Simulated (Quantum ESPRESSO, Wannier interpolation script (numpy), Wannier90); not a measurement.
# Zr: Hall response under strain, part 2 of 2

How sensitive is the Hall response of Zr to the lattice?

Quantum ESPRESSO and Wannier90; PBE, plane waves, spinors with spin–orbit coupling; Wannier interpolation.

So far. Step 6 (Interpolation on dense meshes): On the meshes from coarse to fine the spin Hall component z:xy at 300 K reads -252, -256 and -251 (hbar/e) S/cm. The last step changes it by about 2 %, so at the Fermi energy the sum has settled for this model. Step 7 (The state with spin–orbit coupling, Quantum ESPRESSO): The run, held to time reversal, converged; its Fermi energy lies at 15.59 eV on this program's zero.

### 9. Sums over the zone

Level of this step: Wannier interpolation of PBE plane-wave DFT on spinors with spin-orbit coupling, PseudoDojo norm-conserving fully relativistic potentials; rigid bands, intrinsic parts (Wannier interpolation script (numpy)).

The same sums are made on Wannier90's model.

File berry.in:

```
seed = w
model = wannier90
reduce_mesh = true
fermi_energy = 15.58898
temperature = 300
threads = 4
electrons = 8
meshes = 25 25 15  50 50 30  75 75 45
outer_window = 9.56 50.47
frozen_window = 9.56 18.59
broadening = 0.1
```

Run with:

```sh
> python berry.py berry.in
```

Log:

```text
Wannier interpolation of Berry-phase quantities

 bands 74, functions 36, k-points 75 (5 5 3), neighbours 8
 states in the outer window: 68 to 72; frozen: 14 to 20
 subspace: Omega_I = 40.9261 A^2 [...]; least singular value of the projections 2.59e-02; [...]; share on the trial orbitals 0.9601
 total spread 52.7685 A^2
   n      centre (A)                     spread (A^2)
   1    0.1103    2.4740    1.2378     1.4652
   2    0.1102    2.4736    1.2379     1.4651
   3   -0.2174    2.1065    1.9216     1.5524
   4   -0.2127    2.1062    1.9225     1.5536
   5   -0.7659    2.0221    0.9498     1.5444
   6   -0.7665    2.0230    0.9501     1.5444
[...]
sums are averaged over 48 operations of the point group (24 with time reversal)
 Fermi level of the model for 8 electrons at 300 K: 15.5539 eV (-35 meV from the typed one)
 model ready after 5 s

 anomalous Hall conductivity at the Fermi level (S/cm)
   mesh            T = 0: yz          zx          xy    |  T: yz          zx          xy       seconds   points summed
   25   25   15          0.0         0.0         0.0  |         0.0         0.0         0.0       7.9      9375
   50   50   30          0.0         0.0         0.0  |         0.0         0.0         0.0       5.3      6300
   75   75   45          0.0         0.0         0.0  |         0.0         0.0         0.0      13.3     16200
 mesh 25 25 15: spin Hall z:xy x:yz y:zx    -271.9     -22.5      -6.7; orbital    2645.4    6138.4    4643.5; Nernst   0.000   0.000   0.000
 mesh 50 50 30: spin Hall z:xy x:yz y:zx    -233.0     -36.5     -12.1; orbital    2741.3    6167.7    4680.7; Nernst   0.000   0.000   0.000
 mesh 75 75 45: spin Hall z:xy x:yz y:zx    -234.1     -30.1     -11.9; orbital    2690.9    6144.5    4728.4; Nernst   0.000   0.000   0.000
 largest part removed by the averaging on the shifted mesh 25 25 15 (noise of model and mesh): ahc 0, shc 19, ohc 320

 at the Fermi level, T = 300 K: states below 8.000, density of states 1.883 /eV a cell
[...]
plasma energies xx yy zz (eV):    4.247    4.247    4.591
[...]
spin Hall conductivity ((hbar/e) S/cm); rows current, columns field
   x         0.0        0.0        0.0
             0.0        0.0      -30.1
             0.0       11.9        0.0
   y         0.0        0.0       30.1
             0.0        0.0        0.0
           -11.9        0.0        0.0
   z         0.0     -234.1        0.0
           234.1        0.0        0.0
             0.0        0.0        0.0
 orbital (atom-centred) Hall conductivity ((hbar/e) S/cm); rows current, columns field
   x         0.0        0.0        0.0
             0.0        0.0     6144.5
             0.0    -4728.4        0.0
   y         0.0        0.0    -6144.5
             0.0        0.0        0.0
          4728.4        0.0        0.0
   z         0.0     2690.9        0.0
         -2690.9        0.0        0.0
             0.0        0.0        0.0
[...]
done after 32 s
```

Elapsed: 32 s, on 4 threads of Arm Neoverse V1, shared host; peak memory 0.42 GiB.

Counting electrons on the dense mesh moves the Fermi energy by -35 meV from the typed one; the mesh and smearing of the self-consistent run and the miss of the model all enter. All sums of the script use the moved value.

The model follows the run's bands within 1.5 eV of the Fermi energy to 11 meV r.m.s. and 52 meV at worst, inside the 50 and 400 meV that were set as limits.

On the meshes from coarse to fine the spin Hall component z:xy at 300 K reads -272, -233 and -234 (hbar/e) S/cm. The last step changes it by under 1 %.

### 10. The other members

The remaining members follow the same steps, on meshes that follow the cell. Their meshes and the values on the three meshes of the zone sum are listed; a run whose values don't stand shows the reason.

```csv
run,SCF mesh,Wannier mesh,finest sum,spin Hall value on the three meshes
volume strain -0.060,8×8×4,5×5×3,75×75×45,"-301, -279, -277"
volume strain -0.040,8×8×4,5×5×3,75×75×45,"-306, -298, -303"
volume strain -0.020,8×8×4,5×5×3,75×75×45,"-279, -259, -263"
volume strain +0.020,7×7×4,5×5×3,70×70×42,"-210, -226, -224"
volume strain +0.040,7×7×4,5×5×3,70×70×42,"-169, -169, -177"
volume strain +0.060,7×7×4,5×5×3,70×70×42,"-166, -180, -171"
volume strain +0.080,7×7×4,5×5×3,70×70×42,"-149, -166, -163"
```

### 11. The runs together

| run | spin Hall conductivity ((hbar/e) S/cm) | miss along the path near the Fermi energy, r.m.s. (eV) |
| --- | --- | --- |
| unstrained | -251 | 0.0089 |
| volume strain -0.080 | -234 | 0.011 |
| volume strain -0.060 | -277 | 0.0102 |
| volume strain -0.040 | -303 | 0.0098 |
| volume strain -0.020 | -263 | 0.0089 |
| volume strain +0.020 | -224 | 0.0109 |
| volume strain +0.040 | -177 | 0.0107 |
| volume strain +0.060 | -171 | 0.0102 |
| volume strain +0.080 | -163 | 0.0101 |

The runs together, line y:zx. The spin Hall conductivity, y:zx by shift of the Fermi energy, zero at the neutral filling; values in (hbar/e) S/cm:

```
shift of the Fermi energy (eV)  unstrained  volume strain -0.080  volume strain -0.060  volume strain -0.040  volume strain -0.020  volume strain +0.020
                         -1.50         277                   245                   244                   252                   277                   258
                         -1.25         228                   496                   403                   333                   273                   181
                         -1.00         115                  74.9                  83.9                  93.5                   103                   139
                         -0.75        24.1                   7.8                  12.9                  18.8                  22.5                  27.2
                         -0.50        19.7                  25.4                   7.9                  11.3                  16.7                  19.4
                         -0.25        45.1                  74.7                  76.7                  70.5                  50.6                  46.7
                          0.00       -9.70                 -11.9                 -7.60                 -9.30                 -5.70                 -8.50
                          0.25         -23                   4.9                  -7.2                 -18.1                 -18.5                 -17.1
                          0.50        -208                  -179                  -187                  -191                  -200                  -191
                          0.75        -546                  -477                  -495                  -509                  -538                  -546
                          1.00        -396                  -570                  -511                  -442                  -408                  -450
                          1.25        -361                  -409                  -371                  -341                  -362                  -354
                          1.50        -379                  -398                  -392                  -384                  -382                  -372
```

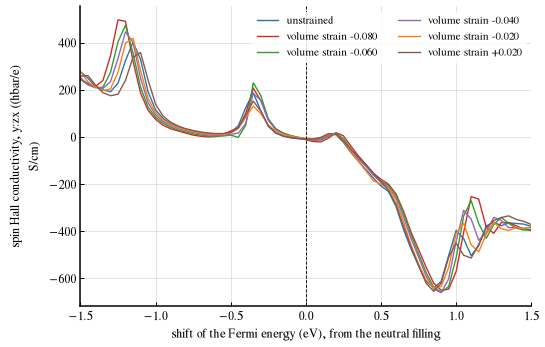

Spin Hall conductivity, y:zx against shift of the Fermi energy.

The three components z:xy, x:yz and y:zx, in (ħ/e) S/cm:

| run | z:xy | x:yz | y:zx |
| --- | --- | --- | --- |
| unstrained | -251 | -36 | -10 |
| volume strain -0.080 | -234 | -30 | -12 |
| volume strain -0.060 | -277 | -27 | -8 |
| volume strain -0.040 | -303 | -29 | -9 |
| volume strain -0.020 | -263 | -33 | -6 |
| volume strain +0.020 | -224 | -39 | -8 |
| volume strain +0.040 | -177 | -32 | -9 |
| volume strain +0.060 | -171 | -38 | -9 |
| volume strain +0.080 | -163 | -29 | -8 |

### 12. A law for the trend

If no state crosses the Fermi energy abruptly, the value should move smoothly with the strain ε, and a parabola σ = c0 + c1 ε + c2 ε² should hold the slope and its change. Runs flagged as in doubt, or whose last mesh step exceeds 10 %, are not used. The run “volume strain -0.060” is left out of the fit.

```
     ε  computed ((hbar/e) S/cm)   fit  residual
-0.080                      -234  -254        20
-0.040                      -303  -265       -38
-0.020                      -263  -260        -3
 0.000                      -251  -249        -2
 0.020                      -224  -232         8
 0.040                      -177  -208        31
 0.060                      -171  -178         7
 0.080                      -163  -141       -22
```

Least squares gives c0 = -249.2, c1 = 708.1 and c2 = 8085 (hbar/e) S/cm, with an r.m.s. residual of 21. At ε = -0.060 the fit gives (-249.2) + (708.1) × (-0.060) + (8085) × (-0.060)² = -263, and the run left out has -277.

### 13. Outcome

```yaml
spin_hall_conductivity_z_xy_unstrained: -251 (hbar/e) S/cm
spin_hall_conductivity_z_xy_volume_strain_minus_0p080: -234 (hbar/e) S/cm
spin_hall_conductivity_z_xy_volume_strain_minus_0p060: -277 (hbar/e) S/cm
spin_hall_conductivity_z_xy_volume_strain_minus_0p040: -303 (hbar/e) S/cm
spin_hall_conductivity_z_xy_volume_strain_minus_0p020: -263 (hbar/e) S/cm
spin_hall_conductivity_z_xy_volume_strain_plus_0p020: -224 (hbar/e) S/cm
spin_hall_conductivity_z_xy_volume_strain_plus_0p040: -177 (hbar/e) S/cm
spin_hall_conductivity_z_xy_volume_strain_plus_0p060: -171 (hbar/e) S/cm
spin_hall_conductivity_z_xy_volume_strain_plus_0p080: -163 (hbar/e) S/cm
```

**Reading.** The component that moves most, z:xy, spans -303 to -163 (ħ/e) S/cm over the 9 runs whose values stand. Atoms moved with the cell and were not relaxed. The residuals aren't small against the spread, which can be noise of the meshes and models or real steps; the runs don't tell which. The fit misses the run left out by 14 (hbar/e) S/cm, against a spread of 140 over the series. All runs share the errors of the recipe, which such a test can't show. Only the intrinsic part is computed; wherever there are carriers, scattering adds side-jump and skew parts of either sign.

[Logs and program files are shortened in this print: banners, set-up blocks, solver, clock and traceback lines can be left out without a mark of their own.]

[Logs are printed without paths, hosts, clocks, repeated set-up lines and the standing remarks that a program may print on its own settings, such as how far it seeks lower states.]

[Hosts, paths, dates, database ids (printed as entryN), source tags and the programs' standing remarks are cut or masked in the printed files.]

[Where a cell is said to come from a database of computed structures, the database is the Materials Project.]

[Lattice constants of own cells that a recipe calls measured were typed without a cited source.]

[This study's Quantum ESPRESSO runs used version 7.5.]
